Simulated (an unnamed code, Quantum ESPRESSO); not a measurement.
# Bilayer H-MoS2: surface electronic structure, part 2 of 6

Wanted: the bands by layer, the work function or ionisation potential, and valence spectra of bilayer H-MoS2.

What experiments report for this system:
- Band energy, valence band maximum at Gamma relative to Fermi level, bilayer: -1.25 eV (ARPES; CVD bilayer flake transferred onto epitaxial graphene on SiC; 300 K; Referenced to the Fermi level, so depends on doping and band alignment with the graphene/SiC substrate). “Large area molybdenum disulphide- epitaxial graphene vertical Van der Waals heterostructures”, 2016, pmc:4894673.
- Band energy, splitting of the two upper valence bands at Gamma (interlayer coupling of S pz): 720 meV (static ARPES, 80 eV photons; epitaxial bilayer on Ag(111); 70 K; Bilayer supported on metallic Ag(111), not freestanding). “Momentum-resolved linear dichroism in bilayer MoS2”, 2019, arxiv:1910.01848.
- Band energy, shift of valence band maximum towards Fermi level from monolayer to bilayer: 0.15 eV (spatially resolved valence-band photoemission (XPEEM); APCVD-grown islands on graphite; 20 K; Difference between two island locations on HOPG, from angle-integrated spectra relative to Fermi level; measurement temperature not shown in the passage). “Inter-Layer Coupling Induced Valence Band Edge Shift in Mono- to Few-Layer MoS2”, 2017, pmc:5233980.

The unnamed code and Quantum ESPRESSO 7.5; DFT, PBEsol, plane-wave PAW, default files, scalar-relativistic (the session's first sound run).

So far, gap on the k-mesh (eV): step 2 (the crystal that the slab is cut from) 0.841.

### 3. Relaxation

System of this step: MoS2. The cell holds 6 atoms: 4 S and 2 Mo. Cell: a = 3.169 Å, b = 3.169 Å, c = 24.292 Å, α = 90.0°, β = 90.0°, γ = 120.0°. It derives from MoS2. How the cell was made: sheets cut from a layered crystal; 2 sheets. Regions: L1, 1 atom (1 S); L2, 1 atom (1 Mo); L3, 1 atom (1 S); rest, 3 atoms (2 S and 1 Mo). Vacuum lies along c.

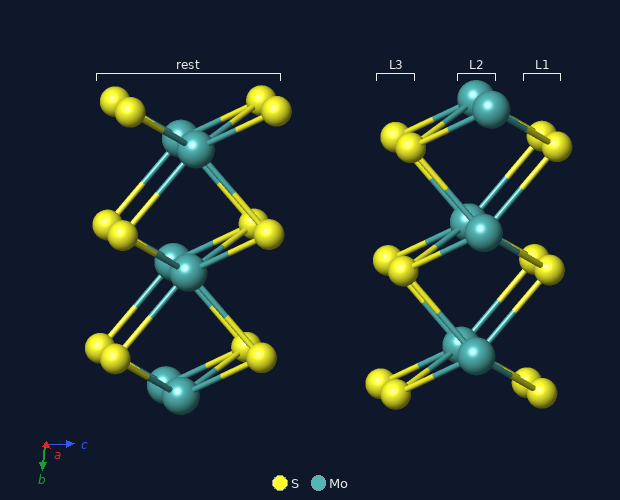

The cell of this step (sulfur yellow, molybdenum teal). 2×3×1 cells are drawn.

The cut or typed positions aren't at rest, and spectra shift with geometry, so the relaxation comes first. A dispersion term is on, which sets the spacing of the sheets.

input.yaml reads:

```yaml
crystal:
  lattice:
    - [3.169, 0.0, 0.0]
    - [-1.5845, 2.744434505, 0.0]
    - [0.0, 0.0, 24.292296]
  atoms:
    - { symbol: S, position: [0.333333333, 0.666666667, 0.691260143] }
    - { symbol: Mo, position: [0.666666667, 0.333333333, 0.626830333] }
    - { symbol: S, position: [0.333333333, 0.666666667, 0.562400524] }
    - { symbol: S, position: [0.666666667, 0.333333333, 0.437599476] }
    - { symbol: Mo, position: [0.333333333, 0.666666667, 0.373169667] }
    - { symbol: S, position: [0.666666667, 0.333333333, 0.308739857] }
kpoints:
  mp_grid: { grid: [12, 12, 1] }
scf:
  occupations: { method: fermi_dirac, width: 0.02 }
  n_extra_bands: 8
hamiltonian:
  xc: pbesol
  pseudopotentials: { kind: paw }
  dispersion: d3bj
output:
  forces: true
  write_potential: true
  volumetric_format: []
relax:
  f_tol: 0.03
  max_steps: 45
  cell: { fix: [c, alpha, beta] }
```

The run is started by

```console
> dft run input.yaml --threads 4 --pin off --max-ram 12288MiB --backend cpu --events-out ev --progress --plain --runs-dir out
```

Numbers of over 12 decimals in the logs are rounded to 6 here.

Log:

```text
[...]
Crystal: 6 atoms, lattice volume = 211.273 Å³
Basis set: ecut = 420 eV, 4113 PW (Γ), exchange–correlation on 48×48×360 points (8 copies of the dense FFT grid, shifted against one another)
Bands: 34, of which v1, the nominal top of the filled ones, is band 26 counted from 1 (25 counted from 0)
Symmetry: 12 space group operations
[...]
k-points: 19 of 144
[...]
SCF iter   1: F=—  HF=-13342.097839 eV  |F-HF|=—  |Δ(HF+E_count)|=         —  Δρ=5.14e-3  dr2=1.08e-1  ethr=1.77e-3  ⟨swp⟩=11.7  Hψ=3780  notcnv=0
[...]
SCF iter   9: F=-13342.096892 eV  HF=-13342.096892 eV  |F-HF|=1.11e-8  |Δ(HF+E_count)|=   6.93e-8  Δρ=2.18e-6  dr2=2.34e-8  ethr=1.92e-10  ⟨swp⟩=10.5  Hψ=4696  notcnv=0
SCF 1 converged in 9 iterations: F = -13342.096892 eV  dr2 = 2.34e-8
[...]
relax step   1: F+E_penalty+E_count = -13342.09689221 eV  Δ(F+E_penalty+E_count) = +0.000e0 eV  max|allowed force component| = 3.841e-1 eV/Å  Δτ_max = 0.0000 Å  P = -2.854 GPa  Ω = 211.273 Å³  fix = [c, alpha, beta]  reactions: c -2.313 GPa  (9 SCF iters, dr2 threshold 1.00e-7 eV, accepted)
Crystal: 6 atoms, lattice volume = 197.643 Å³
Basis set: ecut = 420 eV, 3837 PW (Γ), exchange–correlation on 48×48×360 points (8 copies of the dense FFT grid, shifted against one another)
[...]
iter 1 solved again at ethr=8.33e-4 eV; its pass at ethr=3.10e-3 eV (dr2=4.33e-1 eV) is discarded
[...]
SCF iter   9: F=-13342.145607 eV  HF=-13342.145607 eV  |F-HF|=2.26e-8  |Δ(HF+E_count)|=   5.06e-8  Δρ=1.24e-5  dr2=1.21e-7  ethr=1.15e-9  ⟨swp⟩=12.1  Hψ=5482  notcnv=0
SCF 2 converged in 9 iterations: F = -13342.145607 eV  dr2 = 1.21e-7
relax step   2: F+E_penalty+E_count = -13342.14560673 eV  Δ(F+E_penalty+E_count) = -4.871e-2 eV  max|allowed force component| = 3.086e-1 eV/Å  Δτ_max = 0.1938 Å  P = +0.970 GPa  Ω = 197.643 Å³  energy of the carried Pulay correction = +5.565e-4 eV  fix = [c, alpha, beta]  reactions: c -1.034 GPa  (9 SCF iters, dr2 threshold 6.00e-7 eV, accepted)
Crystal: 6 atoms, lattice volume = 204.197 Å³
Basis set: ecut = 420 eV, 3957 PW (Γ), exchange–correlation on 48×48×360 points (8 copies of the dense FFT grid, shifted against one another)
[...]
SCF iter   8: F=-13342.199206 eV  HF=-13342.199206 eV  |F-HF|=1.53e-8  |Δ(HF+E_count)|=   1.91e-7  Δρ=1.58e-5  dr2=1.61e-7  ethr=1.15e-9  ⟨swp⟩=10.5  Hψ=5623  notcnv=0
SCF 3 converged in 8 iterations: F = -13342.199206 eV  dr2 = 1.61e-7
relax step   3: F+E_penalty+E_count = -13342.19920610 eV  Δ(F+E_penalty+E_count) = -5.360e-2 eV  max|allowed force component| = 2.806e-2 eV/Å  Δτ_max = 0.0714 Å  P = -0.213 GPa  Ω = 204.197 Å³  energy of the carried Pulay correction = +2.844e-4 eV  fix = [c, alpha, beta]  reactions: c -0.272 GPa  (8 SCF iters, dr2 threshold 6.00e-7 eV, accepted)
[...]
relax step   4: F+E_penalty+E_count = -13342.20025060 eV  Δ(F+E_penalty+E_count) = -1.045e-3 eV  max|allowed force component| = 1.611e-2 eV/Å  Δτ_max = 0.0339 Å  P = -0.062 GPa  Ω = 204.067 Å³  energy of the carried Pulay correction = +2.897e-4 eV  fix = [c, alpha, beta]  reactions: c -0.005 GPa  (9 SCF iters, dr2 threshold 8.44e-8 eV, accepted)
[...]
relax step   5: F+E_penalty+E_count = -13342.20043707 eV  Δ(F+E_penalty+E_count) = -1.865e-4 eV  max|allowed force component| = 9.503e-4 eV/Å  Δτ_max = 0.0075 Å  P = -0.004 GPa  Ω = 203.854 Å³  energy of the carried Pulay correction = +2.984e-4 eV  fix = [c, alpha, beta]  reactions: c -0.006 GPa  (8 SCF iters, dr2 threshold 2.04e-8 eV, accepted)
[...]
SCF iter   7: F=-13342.200139 eV  HF=-13342.200139 eV  |F-HF|=3.09e-11  |Δ(HF+E_count)|=  2.91e-11  Δρ=1.02e-7  dr2=2.53e-11  ethr=1.00e-12  ⟨swp⟩=6.9  Hψ=4089  notcnv=0
SCF 6 converged in 7 iterations: F = -13342.200139 eV  dr2 = 2.53e-11
relax step   6: F+E_penalty+E_count = -13342.20013886 eV  Δ(F+E_penalty+E_count) = +2.982e-4 eV  max|allowed force component| = 1.033e-3 eV/Å  Δτ_max = 0.0000 Å  P = -0.003 GPa  Ω = 203.854 Å³  fix = [c, alpha, beta]  reactions: c -0.005 GPa  stress off target by 2.28e-3 GPa on what of the cell is left free  SCF on the basis re-selected at this cell (its energy is not comparable with the rows above)  (7 SCF iters)
basis re-selected at this cell: Δ(F+E_penalty+E_count) = +2.982e-4 eV, ΔP = +0.000 GPa vs the last step (what re-selecting the basis moved, of the pressure what is left beyond the Pulay correction that the steps carried, after the strain that the cell walked since its last selection, with what the two solves' SCF thresholds leave and, on support functions, any second-order correction that the steps lacked; it is no m [...]
SCF converged after 7 iterations
Free energy (F): -13342.200139 eV
[...]
Internal energy: -13342.200139 eV  (E = F + TS)
E sigma→0 (E₀):  -13342.200139 eV
Fermi energy:    3.632987 eV
[...]
--- Forces (eV/Å), atoms counted from 1 ---
  atom   1  S      0.00000000     0.00000000     0.00103253
  atom   2  Mo     0.00000000     0.00000000    -0.00002887
  atom   3  S      0.00000000     0.00000000     0.00086207
  atom   4  S      0.00000000    -0.00000000    -0.00086207
  atom   5  Mo     0.00000000    -0.00000000     0.00002887
  atom   6  S      0.00000000    -0.00000000    -0.00103253
  max |Σ_I F_I| component: 3.47e-18 eV/Å
--- Stress (GPa, compression-positive) ---
       -0.002284       0.000000       0.000000
        0.000000      -0.002284       0.000000
        0.000000       0.000000      -0.005216
  P = ⅓ Tr σ = -0.0033 GPa (-0.033 kbar)
--- Band table (eV; the first three rows and the last of 19) ---
  k-point 0: bands = [... 22 lower, 1.1047, 1.2269, 2.1311, 3.1417, 5.4171, 5.4171, 5.4591, 5.4591, ... 4 higher]
  k-point 1: bands = [... 22 lower, 1.2050, 1.5966, 2.1292, 2.9543, 5.3052, 5.3214, 5.4092, 5.4477, ... 4 higher]
  k-point 2: bands = [... 22 lower, 1.2036, 1.6465, 2.0155, 2.3675, 4.8102, 5.0556, 5.1665, 5.2040, ... 4 higher]
  k-point 18: bands = [... 22 lower, 0.3617, 0.3617, 2.4107, 2.5630, 4.4149, 4.4149, 5.0663, 5.8582, ... 4 higher]
--- Relaxed structure (5 steps of the walk, 5 accepted, 1 SCFs on fresh bases) ---
  F+E_penalty+E_count = -13342.20013886 eV   max|allowed force component| = 1.033e-3 eV/Å   (the final SCF, on the basis selected at the relaxed cell)
  cell:  # Å, volume = 203.8539 Å³
    - [3.112863, 0.0, 0]
    - [-1.556431, 2.695818, 0]
    - [0, 0, 24.292296]
  atoms:
    - { symbol: S, position: [0.333333, 0.666667, 0.685088] }
    - { symbol: Mo, position: [0.666667, 0.333333, 0.620704] }
    - { symbol: S, position: [0.333333, 0.666667, 0.556332] }
    - { symbol: S, position: [0.666667, 0.333333, 0.443668] }
    - { symbol: Mo, position: [0.333333, 0.666667, 0.379296] }
    - { symbol: S, position: [0.666667, 0.333333, 0.314912] }
```

Wall time 15 s (4 threads of Arm Neoverse V1, shared host); peak memory 0.61 GiB; 58 s of CPU time.

The steps of the relaxation:

```csv
step,energy less that of the first step (eV),largest force component (eV/Å),pressure (GPa),volume (Å³)
1,0.0000,0.3841,-2.85,211.27
2,-0.0487,0.3086,0.97,197.64
3,-0.1023,0.0281,-0.21,204.20
4,-0.1034,0.0161,-0.06,204.07
5,-0.1035,0.0009,0.00,203.85
6*,-0.1032,0.0010,0.00,203.85
```

Relaxation steps marked * repeat the geometry before them on a plane-wave basis chosen anew for their cell, so energy and pressure can jump there.

Forces are held to the 12 operations that the run works with; a distortion that breaks them can't arise in this run.

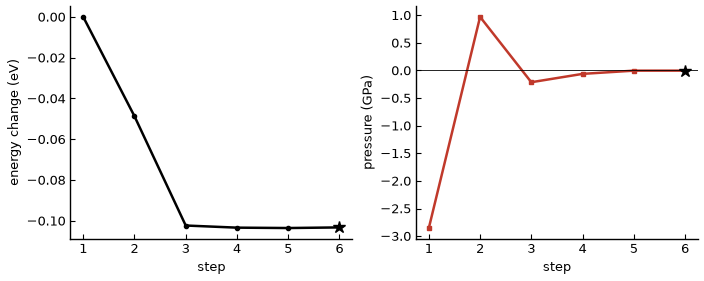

Energy and pressure along the relaxation. Stars mark steps on a basis chosen anew.

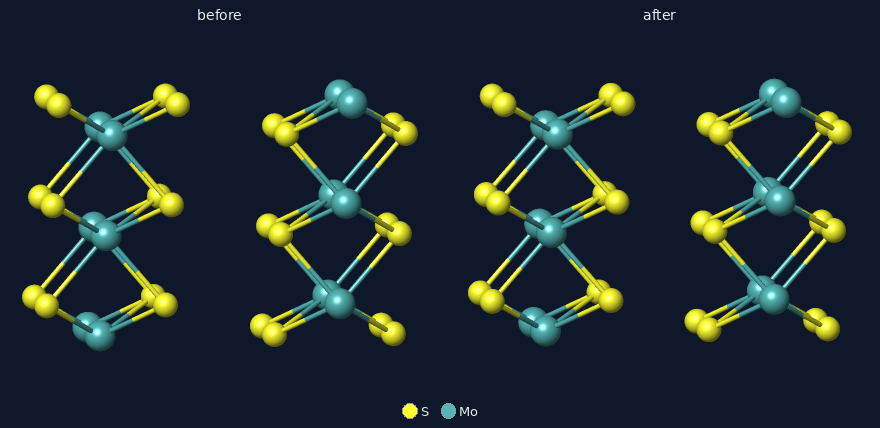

The structure before and after the relaxation, drawn at the same scale.

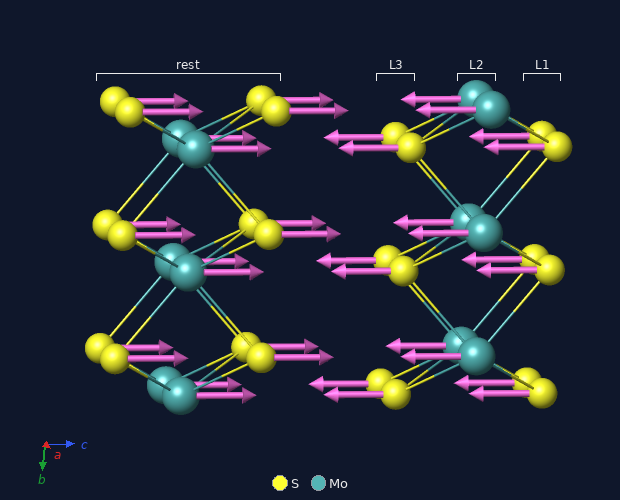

Displacements in the relaxation, exaggerated, measured against the changing cell; the longest in the cell stands for 0.15 Å. 2×3×1 cells are drawn.

```csv
cell as run,before,after,change
a (Å),3.169,3.113,-1.8 %
b (Å),3.169,3.113,-1.8 %
```

The atoms that moved most (Å, along periodic axes as changes of fractional coordinates times the final cell, across vacuum about the mean position):

```csv
atom,dx,dy,dz,length
S6,0.000,0.000,0.150,0.150
S1,0.000,0.000,-0.150,0.150
Mo2,0.000,0.000,-0.149,0.149
Mo5,0.000,0.000,0.149,0.149
S3,0.000,0.000,-0.147,0.147
S4,0.000,0.000,0.147,0.147
```

The relaxed structure:

```xyz
6
Lattice="3.1129 0.0000 0.0000 -1.5564 2.6958 0.0000 0.0000 0.0000 24.2923" Properties=species:S:1:pos:R:3
S     0.0000    1.7972   16.6424
Mo    1.5564    0.8986   15.0783
S     0.0000    1.7972   13.5146
S     1.5564    0.8986   10.7777
Mo    0.0000    1.7972    9.2140
S     1.5564    0.8986    7.6499
```

Numbers from this step:

```
free energy                                                         : -13342.2001 eV
Fermi energy                                                        : 3.633 eV
symmetry operations                                                 : 12
pressure                                                            : -0.003261 GPa
gap on the k-mesh                                                   : 1.018 eV
ionisation potential, upper face                                    : 5.302 eV
upper vacuum level less the lowest empty level (Kohn–Sham affinity) : 4.284 eV
ionisation potential, lower face                                    : 5.302 eV
```

The relaxation ends with a largest force component of 0.0010 eV/Å.

(Continued in part 3 of 6.)

[Logs are printed without paths, hosts, clocks, repeated set-up lines and the standing remarks that a program may print on its own settings, such as how far it seeks lower states.]

[Hosts, paths, dates, database ids (printed as entryN), source tags and the programs' standing remarks are cut or masked in the printed files.]

[Maps of the electrostatic potential energy from the unnamed code leave out the sawtooth potential of an applied field or a dipole correction, so their vacuum need not be flat; work functions include it.]
